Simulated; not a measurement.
# How the atoms sit in H₂

H₂ in the tetragonal space group I4/mmm; a = 3.508 Å and c = 4.373 Å. The picture shows the structure after relaxing cell and atoms with PBEsol.

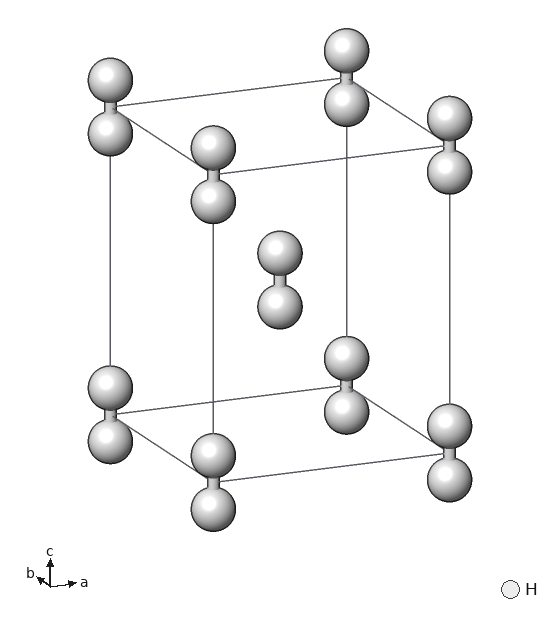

The frame is the conventional cell. Atoms beyond the cell are drawn where they complete the neighbours of those inside.

Each H has one H neighbour, 0.76 Å away. The bonds drawn end within small groups of atoms, which aren't bound to one another.

The conventional cell holds 4 formula units in 53.8 Å³, which makes a density of 0.12 g/cm³. The run says nothing on whether this crystal structure is the stable one.

Cost of the run (cell relaxation, PBEsol, H, 2 atoms, k-mesh 10×10×10, cutoff 420 eV): 0.64 s of wall time on 4 threads of Intel Xeon 6975P-C (Granite Rapids), shared host.
